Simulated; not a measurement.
# InP (F-43m): modes against uniaxial strain along [110], part 2 of 3

Wanted: the shifts of the zone-centre modes of InP (F-43m) with strain.

DFT PBE, scalar-relativistic, plane waves, PAW; PAW set soft_1.

So far. Step 4 (Tight relaxation): The forces vanish by symmetry and the pressure is 0.007 GPa, within the tolerances set. The cell now holds 26.46 Å³/atom.

The database entry behind the starting cell differs from later determinations by our own check (0.1 to 0.3 % short, probably kX units), so it need not match the best structure at ambient conditions.

In doubt: the program warns that the response may not be converged on this k-mesh (step 5), which bears on the force constants and all frequencies.

### Step 5. Zone-centre response at rest

The modes at rest are the reference of the series, and the response to a field gives the dielectric tensor and the Born charges.

The input, input.yaml:

```yaml
crystal:
  lattice:
    - [0.0, 2.9798598458, 2.9798598458]
    - [2.9798598458, 0.0, 2.9798598458]
    - [2.9798598458, 2.9798598458, 0.0]
  atoms:
    - { symbol: P, position: [0.75, 0.75, 0.75] }
    - { symbol: In, position: [0.0, 0.0, 0.0] }
kpoints:
  mp_grid: { grid: [20, 20, 20] }
hamiltonian:
  xc: pbe
  pseudopotentials: { kind: paw, paw: { folder: soft_1 } }
scf:
  occupations: { method: fixed }
output:
  eigenvalues: true
phonons:
  method: dfpt
  dielectric: true
  rigid_motions: translations
```

The run is started by

```sh
> dft run input.yaml --threads 4 --pin off --max-ram 10240MiB --backend cpu --events-out ev --progress --plain --runs-dir out
```

Numbers of over 12 decimals in the logs are rounded to 6 here.

Log:

```text
[...]
Crystal: 2 atoms, lattice volume = 52.920 Å³
Basis set: ecut = 420 eV, 1037 PW (Γ), exchange–correlation on 60×60×60 points (8 copies of the dense FFT grid, shifted against one another)
Bands: 13, of which v1, the nominal top of the filled ones, is band 9 counted from 1 (8 counted from 0)
Symmetry: 24 space group operations
k-points: 1166 of 8000 (irreducible under 4 space group operations, time reversal used)
[...]
SCF iter   1: F=—  HF=-6354.283950 eV  |F-HF|=—  |Δ(HF+E_count)|=         —  Δρ=3.29e-2  dr2=8.34e-1  ethr=3.10e-3  ⟨swp⟩=5.0  Hψ=81772  notcnv=0  defer=2212
[...]
SCF iter   8: F=-6354.076963 eV  HF=-6354.076963 eV  |F-HF|=2.82e-11  |Δ(HF+E_count)|=   1.92e-9  Δρ=3.57e-7  dr2=5.95e-11  ethr=1.00e-12  ⟨swp⟩=9.4  Hψ=123064  notcnv=0
SCF 1 converged in 8 iterations: F = -6354.076963 eV  dr2 = 5.95e-11
[...]
NSCF: frozen V_eff on 1 k-points
DFPT response loops at Γ: preconditioner auto → none (the input reference at scf.mixing.eps_inf says where Resta's filter doesn't serve); β = 0.50; Broyden in place of MSR1
── the response to a field inside a basis, on 22×22×22 k-points: an SCF that follows is theirs, and a resumed run solves both again ──
Bands: 10, of which v1, the nominal top of the filled ones, is band 9 counted from 1 (8 counted from 0)
k-points: 1012
[...]
Eigensolver: Dense (1012 Hₖ)
SCF iter   1: F=—  HF=-6354.074788 eV  |F-HF|=—  |Δ(HF+E_count)|=         —  Δρ=1.17e-4  dr2=1.18e-6  ethr=1.00e-1
[...]
SCF iter   3: F=-6354.074790 eV  HF=-6354.074790 eV  |F-HF|=2.07e-8  |Δ(HF+E_count)|=   6.34e-7  Δρ=1.14e-5  dr2=4.10e-8  ethr=1.94e-9
SCF 1 converged in 3 iterations: F = -6354.074790 eV  dr2 = 4.10e-8
[...]
WARN: field response: ε∞ stands inside a basis, on 22×22×22 points; the force constants stand on the 20×20×20 k-mesh, whose period is 10.49 times the interband length at k = (0.0000, 0.0000, 0.0000), direct gap 0.441 eV, under 14: take them and everything formed from them as unconverged, and compare with a denser kpoints.mp_grid
SCF converged after 8 iterations
Free energy (F): -6354.076963 eV
[...]
Internal energy: -6354.076963 eV  (E = F + TS)
E sigma→0 (E₀):  -6354.076963 eV
Fermi energy:    6.408152 eV
[...]
--- Band table (eV; the first three rows and the last of 1166) ---
  k-point 0: bands = [... 5 lower, -4.7771, 6.4082, 6.4082, 6.4082, 6.8490, 10.4955, 10.4955, 10.4955]
  k-point 1: bands = [... 5 lower, -4.7504, 5.9197, 6.3781, 6.3781, 7.2581, 10.4944, 10.5422, 10.5422]
  k-point 2: bands = [... 5 lower, -4.6712, 5.2211, 6.2946, 6.2946, 7.7038, 10.5389, 10.6703, 10.6703]
  k-point 1165: bands = [... 5 lower, -2.5529, 1.0107, 3.6611, 3.7166, 10.5832, 10.6937, 11.8510, 12.6141]
--- Phonons (Γ-DFPT): 2 representative perturbations + reference, on 1166 of 8000 k-points (Σ response iterations 6) ---
  k mesh reduced under 4 symmetry operations, with k and −k counted as one. Each operation leaves every solved perturbation unchanged. A smaller set is not considered because the run solves the response to a homogeneous field
  ASR residual: 9.781e-5 → 0.000e0 eV/Å²; symmetrization residual: 1.380e-6 eV/Å²
  ASR residual per site (eV/Å²): 9.78e-5 4.96e-5
  Γ frequencies (cm⁻¹): 0.00 0.00 0.00 284.13 284.13 284.13
  ε∞ (high-frequency dielectric tensor):
       11.879262     0.000000    -0.000000
        0.000000    11.879262     0.000000
       -0.000000     0.000000    11.879262
  ε⁰ (static dielectric tensor: ions relaxed, cell fixed):
       15.081916     0.000000    -0.000000
        0.000000    15.081916    -0.000000
       -0.000000    -0.000000    15.081916
  ε⁰ − ε∞ (ionic part):
        3.202654     0.000000    -0.000000
        0.000000     3.202654    -0.000000
       -0.000000    -0.000000     3.202654
  softest optical mode at Γ: 284.13 cm⁻¹; the repairs (sum rule, projections) moved no ω² at Γ by more than (0.97 cm⁻¹)²
  Born effective charges Z* (e; rows j = field, columns β = displacement):
    site 0:
        -2.60435    0.00000    0.00000
        -0.00000   -2.60435   -0.00000
         0.00000   -0.00000   -2.60435
    site 1:
         2.60435   -0.00000   -0.00000
         0.00000    2.60435    0.00000
        -0.00000    0.00000    2.60435
  Z* charge neutrality: 2.143e-4 e pre-enforcement
  solved inside a basis spanned on kpoints, on 22×22×22 k-points transformed towards the longest dipole: ε∞ is read to err by 3.6e-2, Z* by 1.4e-2 e (field_mesh: kpoints solves on kpoints); Z* is corrected for what the basis lacks
  optical modes at Γ without the LO–TO term, one row a degenerate level:
      ω (cm⁻¹)  modes    IR ((D/Å)²/amu)
        284.13      3            19.2447
  optical modes at Γ + LO–TO along q̂ = [1.0000, 0.0000, 0.0000]:
      ω (cm⁻¹)  modes    IR ((D/Å)²/amu)
        284.13      2            12.8298
        320.14      1             6.4149
  optical modes at Γ + LO–TO along q̂ = [0.0000, 1.0000, 0.0000]:
      ω (cm⁻¹)  modes    IR ((D/Å)²/amu)
        284.13      2            12.8298
        320.14      1             6.4149
  optical modes at Γ + LO–TO along q̂ = [0.0000, 0.0000, 1.0000]:
      ω (cm⁻¹)  modes    IR ((D/Å)²/amu)
        284.13      2            12.8298
        320.14      1             6.4149
```

It took 4.3 min on 4 threads of Arm Neoverse N1, shared host; peak memory 3 GiB; 17 min of CPU time.

This step gave:

```
sum-rule residual before enforcement                    : 9.78e-5 eV/Å²
miss of the charge sum rule                             : 2.14e-4 e
estimated error of the dielectric tensor                : 0.03636
estimated error of the Born charges                     : 0.01377 e
point group                                             : -43m
highest optical mode at the zone centre (no LO-TO term) : 284.1 cm⁻¹
lowest optical zone-centre mode                         : 284.1 cm⁻¹
mean high-frequency dielectric constant                 : 11.88
largest Born charge (third of the trace)                : -2.604 e
mean static dielectric constant                         : 15.08
top of the zone-centre spectrum with the field          : 320.1 cm⁻¹
```

Without the LO-TO term. Patterns of degenerate modes are one choice out of their space. The modes at Γ (shares of kinetic energy by element, %):

| mode | frequency (cm⁻¹) | symmetry | P % | In % |
| --- | --- | --- | --- | --- |
| 1 | 0.0 | acoustic | 21 | 79 |
| 2 | 0.0 | acoustic | 21 | 79 |
| 3 | 0.0 | acoustic | 21 | 79 |
| 4 | 284.1 | T2 | 79 | 21 |
| 5 | 284.1 | T2 | 79 | 21 |
| 6 | 284.1 | T2 | 79 | 21 |

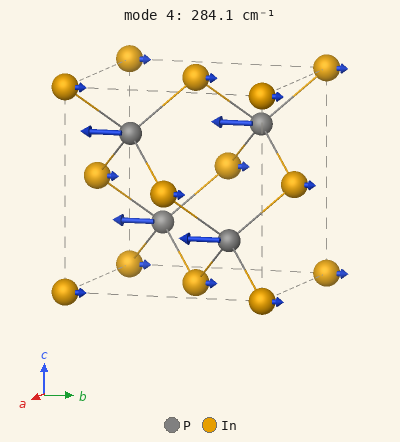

Displacement patterns of mode 4 at Γ; arrows are exaggerated. Bonds to atoms that aren't drawn are left out. Some periodic images of atoms are drawn too.

Optical modes at the zone centre, without and with the macroscopic field of the longitudinal modes; each column is sorted by frequency, so a row need not hold one and the same mode. Modes with and without the field, by row:

```
rank among optical modes  no field (cm⁻¹)  q along (1, 0, 0) (cm⁻¹)
                       1            284.1                     284.1
                       2            284.1                     284.1
                       3            284.1                     320.1
```

Born charge (rows field, columns displacement) (e), principal values of the symmetric part by kind of site:

| atom | atoms with these values | low | middle | high | mean |
| --- | --- | --- | --- | --- | --- |
| P1 | 1 | -2.60 | -2.60 | -2.60 | -2.60 |
| In2 | 1 | 2.60 | 2.60 | 2.60 | 2.60 |

In full for In2:

```
2.60 0.00 0.00
0.00 2.60 0.00
0.00 0.00 2.60
```

High-frequency dielectric tensor:

```
11.88  0.00  0.00
 0.00 11.88  0.00
 0.00  0.00 11.88
```

Static dielectric tensor (ions relaxed, fixed cell):

```
15.08  0.00  0.00
 0.00 15.08  0.00
 0.00  0.00 15.08
```

Transverse modes. Infrared lines, with heights relative to the strongest:

| position (cm⁻¹) | label | relative intensity |
| --- | --- | --- |
| 284 | T2 | 100 |

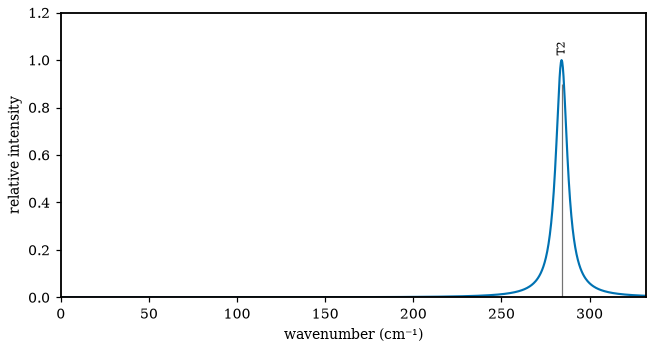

The infrared spectrum, broadened with Lorentzians of width 8 cm⁻¹; bars mark the lines.

Before it was imposed, the acoustic sum rule was missed by 9.8e-5 eV/Å² and the charge sum rule by 2.1e-4 e. Small misses are needed for a sound result but don't prove that mesh and cutoff are converged. The lowest optical mode is real, 284 cm⁻¹.

The log warns of the k mesh: “the force constants stand on the 20×20×20 k-mesh, whose period is 10.49 times the interband length at k = (0.0000, 0.0000, 0.0000), direct gap 0.441 eV, under 14: take them and everything formed from them as unconverged”. So the frequencies of this run count as unconverged too.

### Step 6. Relaxation of a member: uniaxial strain of +4 % along [110]

The cell takes a uniaxial strain of +4 % along [110]. The strained length and the angles are held, while the rest of the cell and the atoms relax.

The input, input.yaml:

```yaml
crystal:
  lattice:
    - [0.0599072814, 3.0391469583, 2.9329433875]
    - [3.0391469583, 0.0599072814, 2.9329433875]
    - [3.0990542398, 3.0990542398, 1.0e-10]
  atoms:
    - { symbol: P, position: [0.7523386454, 0.7523386454, 0.7476613546] }
    - { symbol: In, position: [-0.0023386454, -0.0023386454, 0.0023386454] }
  conventional_axes: [[0, 0, 1], [1, -1, 0], [1, 1, -1]]
kpoints:
  mp_grid: { grid: [20, 20, 20] }
hamiltonian:
  xc: pbe
  pseudopotentials: { kind: paw, paw: { folder: soft_1 } }
scf:
  occupations: { method: gaussian, width: 0.02 }
output:
  forces: true
  stress: true
  eigenvalues: true
relax:
  adjacent_minimum: "off"
  f_tol: 0.001
  max_steps: 60
  cell: { stress_tol: 0.01, fix: [a, angles] }
```

Log:

```text
[...]
Crystal: 2 atoms, lattice volume = 54.159 Å³
Basis set: ecut = 420 eV, 1037 PW (Γ), exchange–correlation on 60×60×60 points (8 copies of the dense FFT grid, shifted against one another)
Bands: 13, of which v1, the nominal top of the filled ones, is band 9 counted from 1 (8 counted from 0)
Symmetry: 4 space group operations
[...]
k-points: 1166 of 8000 (time reversal used)
[...]
--- Relaxed structure (3 steps of the walk, 3 accepted, 1 SCFs on fresh bases) ---
[...]
cell:  # Å, volume = 53.8610 Å³
    - [0.059830, 3.039225, 2.916668]
    - [3.039225, 0.059830, 2.916668]
    - [3.0990542398, 3.0990542398, 1.0283204997422988e-10]
  atoms:
    - { symbol: P, position: [0.753079, 0.753079, 0.746921] }
    - { symbol: In, position: [-0.00307904, -0.00307904, 0.00307904] }
[key lines of the parts left out:]
SCF converged after 7 iterations
Free energy (F): -6354.056368 eV
Fermi energy:    6.406591 eV
P = ⅓ Tr σ = -1.0266 GPa (-10.266 kbar)
```

Wall time 2.6 min (4 threads); peak memory 1.2 GiB; 10 min of CPU time.

Step by step:

```csv
step,energy less that of the first step (eV),largest force component (eV/Å),pressure (GPa),volume (Å³)
1,0.0000,0.0520,-1.29,54.16
2,-0.0006,0.0141,-0.98,53.81
3,-0.0006,0.0008,-1.03,53.86
4*,-0.0006,0.0008,-1.03,53.86
```

Relaxation steps marked * repeat the geometry before them on a plane-wave basis chosen anew for their cell, so energy and pressure can jump there.

The run keeps the 4 symmetry operations that it works with, so distortions that break them were not tested.

| conventional cell, symmetrised | before | after | change |
| --- | --- | --- | --- |
| a (Å) | 4.213 | 4.214 | +0.0 % |
| b (Å) | 4.383 | 4.383 | +0.0 % |
| c (Å) | 5.866 | 5.833 | -0.6 % |
| volume (Å³/atom) | 27.08 | 26.93 | -0.5 % |

The relaxed structure:

```xyz
2
Lattice="0.0598 3.0392 2.9167 3.0392 0.0598 2.9167 3.0991 3.0991 0.0000" Properties=species:S:1:pos:R:3 pbc="T T T"
P     4.6486    4.6486    4.3930
In    0.0000    0.0000   -0.0180
```

This step gave:

* pressure: -1.027 GPa
* gap on the k-mesh: 0.2533 eV
* volume per atom: 26.93 Å³

The largest force component left is 0.82 meV/Å.

### Step 7. Zone-centre modes of the member: uniaxial strain of +4 % along [110]

The zone-centre modes follow for uniaxial strain of +4 % along [110].

input.yaml, the sections that differ from step 6:

```yaml
crystal:
  lattice:
    - [0.0598295822, 3.0392246576, 2.9166675829]
    - [3.0392246576, 0.0598295822, 2.9166675829]
    - [3.0990542398, 3.0990542398, 1.0e-10]
  atoms:
    - { symbol: P, position: [0.7530790424, 0.7530790424, 0.7469209576] }
    - { symbol: In, position: [-0.0030790424, -0.0030790424, 0.0030790424] }
scf:
  occupations: { method: fixed }
output:
  eigenvalues: true
phonons:
  method: dfpt
# kpoints, hamiltonian: as in step 6
# relax: removed
```

Log:

```text
zone centre: on kpoints.mp_grid the ground state, and the responses unless they are solved on pairs of k-points, stand on 2112 of the mesh's 8000 k-points, reduced under 2 symmetry operations, with k and −k counted as one. Each operation leaves every solved displacement unchanged or reverses it
[...]
Crystal: 2 atoms, lattice volume = 53.861 Å³
Basis set: ecut = 420 eV, 1037 PW (Γ), exchange–correlation on 60×60×60 points (8 copies of the dense FFT grid, shifted against one another)
Bands: 13, of which v1, the nominal top of the filled ones, is band 9 counted from 1 (8 counted from 0)
Symmetry: 4 space group operations
k-points: 2112 of 8000 (irreducible under 2 space group operations, time reversal used)
[...]
SCF iter   1: F=—  HF=-6354.258680 eV  |F-HF|=—  |Δ(HF+E_count)|=         —  Δρ=3.22e-2  dr2=8.24e-1  ethr=3.10e-3  ⟨swp⟩=5.0  Hψ=147950  notcnv=0  defer=4099
[...]
SCF iter   9: F=-6354.056368 eV  HF=-6354.056368 eV  |F-HF|=6.37e-12  |Δ(HF+E_count)|=  2.71e-10  Δρ=2.79e-7  dr2=4.63e-11  ethr=1.00e-12  ⟨swp⟩=10.3  Hψ=209014  notcnv=0
SCF 1 converged in 9 iterations: F = -6354.056368 eV  dr2 = 4.63e-11
[...]
SCF converged after 9 iterations
Free energy (F): -6354.056368 eV
[...]
Internal energy: -6354.056368 eV  (E = F + TS)
E sigma→0 (E₀):  -6354.056368 eV
Fermi energy:    6.279952 eV
[...]
--- Band table (eV; the first three rows and the last of 2112) ---
  k-point 0: bands = [... 5 lower, -4.8707, 6.0467, 6.2436, 6.2800, 6.5332, 10.1349, 10.2746, 10.5099]
  k-point 1: bands = [... 5 lower, -4.8456, 5.5986, 6.2058, 6.2139, 6.9600, 10.1541, 10.3052, 10.5500]
  k-point 2: bands = [... 5 lower, -4.7713, 4.9112, 6.1310, 6.1312, 7.4289, 10.1961, 10.4414, 10.6580]
  k-point 2111: bands = [... 5 lower, -2.7062, 0.8915, 3.7888, 4.1445, 7.7751, 8.4050, 15.2327, 15.2678]
[...]
ASR residual: 5.729e-5 → 0.000e0 eV/Å²; symmetrization residual: 2.103e-6 eV/Å²
  ASR residual per site (eV/Å²): 5.73e-5 4.32e-5
  Γ frequencies (cm⁻¹): 0.00 0.00 0.00 270.37 274.92 283.92
  non-analytic LO–TO correction: not included (Born effective charges unavailable; polar crystals: no LO–TO splitting at Γ)
```

It took 4.5 min on 4 threads; peak memory 4 GiB.

This step gave:

```yaml
sum_rule_residual_before_enforcement: 5.73e-5 eV/Å²
point_group: mm2
highest_optical_mode_at_the_zone_centre_no_lo_to_term: 283.9 cm⁻¹
lowest_optical_zone_centre_mode: 270.4 cm⁻¹
```

Without the LO-TO term. Patterns of degenerate modes are one choice out of their space. Modes at Γ, with each element's share of the kinetic energy:

| mode | frequency (cm⁻¹) | symmetry | P % | In % |
| --- | --- | --- | --- | --- |
| 1 | 0.0 | acoustic | 21 | 79 |
| 2 | 0.0 | acoustic | 21 | 79 |
| 3 | 0.0 | acoustic | 21 | 79 |
| 4 | 270.4 | B2 | 79 | 21 |
| 5 | 274.9 | A1 | 79 | 21 |
| 6 | 283.9 | B1 | 79 | 21 |

Without the LO-TO term the lowest optical mode is real, 270 cm⁻¹, and the highest lies at 283.9 cm⁻¹.

### Step 8. A member of the series: uniaxial strain of -4 % along [110]

The cell takes a uniaxial strain of -4 % along [110]. The strained length and the angles are held, while the rest of the cell and the atoms relax.

The input, input.yaml:

```yaml
crystal:
  lattice:
    - [-0.0605124068, 2.9211778587, 3.025454365]
    - [2.9211778587, -0.0605124068, 3.025454365]
    - [2.8606654518, 2.8606654518, 0.0]
  atoms:
    - { symbol: P, position: [0.7475030455, 0.7475030455, 0.7524969545] }
    - { symbol: In, position: [0.0024969545, 0.0024969545, -0.0024969545] }
  conventional_axes: [[0, 0, 1], [1, -1, 0], [1, 1, -1]]
kpoints:
  mp_grid: { grid: [20, 20, 20] }
hamiltonian:
  xc: pbe
  pseudopotentials: { kind: paw, paw: { folder: soft_1 } }
scf:
  occupations: { method: gaussian, width: 0.02 }
output:
  forces: true
  stress: true
  eigenvalues: true
relax:
  adjacent_minimum: "off"
  f_tol: 0.001
  max_steps: 60
  cell: { stress_tol: 0.01, fix: [a, angles] }
```

Log:

```text
[...]
Crystal: 2 atoms, lattice volume = 51.612 Å³
Basis set: ecut = 420 eV, 991 PW (Γ), exchange–correlation on 60×60×60 points (8 copies of the dense FFT grid, shifted against one another)
Bands: 13, of which v1, the nominal top of the filled ones, is band 9 counted from 1 (8 counted from 0)
Symmetry: 4 space group operations
[...]
k-points: 1166 of 8000 (time reversal used)
[...]
--- Relaxed structure (3 steps of the walk, 3 accepted, 1 SCFs on fresh bases) ---
[...]
cell:  # Å, volume = 51.8772 Å³
    - [-0.060880, 2.921546, 3.040257]
    - [2.921546, -0.060880, 3.040257]
    - [2.8606654518, 2.8606654518, -4.727658172288931e-11]
  atoms:
    - { symbol: P, position: [0.746641, 0.746641, 0.753359] }
    - { symbol: In, position: [0.00335884, 0.00335884, -0.00335884] }
[key lines of the parts left out:]
SCF converged after 6 iterations
Free energy (F): -6354.053400 eV
Fermi energy:    7.012191 eV
P = ⅓ Tr σ = 1.1994 GPa (11.994 kbar)
```

Run time: 2.5 min. Hardware: 4 threads; peak memory 1.2 GiB; 9.7 min of CPU time.

The steps of the relaxation:

```csv
step,energy less that of the first step (eV),largest force component (eV/Å),pressure (GPa),volume (Å³)
1,0.0000,0.0862,1.57,51.61
2,-0.0008,0.0044,1.15,51.91
3,-0.0008,0.0001,1.20,51.88
4*,-0.0009,0.0002,1.20,51.88
```

Relaxation steps marked * repeat the geometry before them on a plane-wave basis chosen anew for their cell, so energy and pressure can jump there.

The run keeps the 4 symmetry operations that it works with, so distortions that break them were not tested.

| conventional cell, symmetrised | before | after | change |
| --- | --- | --- | --- |
| a (Å) | 4.046 | 4.046 | -0.0 % |
| b (Å) | 4.217 | 4.218 | +0.0 % |
| c (Å) | 6.051 | 6.081 | +0.5 % |
| volume (Å³/atom) | 25.81 | 25.94 | +0.5 % |

The relaxed structure:

```xyz
2
Lattice="-0.0609 2.9215 3.0403 2.9215 -0.0609 3.0403 2.8607 2.8607 0.0000" Properties=species:S:1:pos:R:3 pbc="T T T"
P     4.2910    4.2910    4.5400
In    0.0000    0.0000    0.0204
```

This step gave:

- pressure: 1.199 GPa
- gap on the k-mesh: 0.3018 eV
- volume per atom: 25.94 Å³

The largest force component left is 0.15 meV/Å.

(Part 2 of 3 ends here.)

[Logs are printed without paths, hosts, clocks, repeated set-up lines and the standing remarks that a program may print on its own settings, such as how far it seeks lower states.]

[Hosts, paths, dates, database ids (printed as entryN), source tags and the programs' standing remarks are cut or masked in the printed files.]
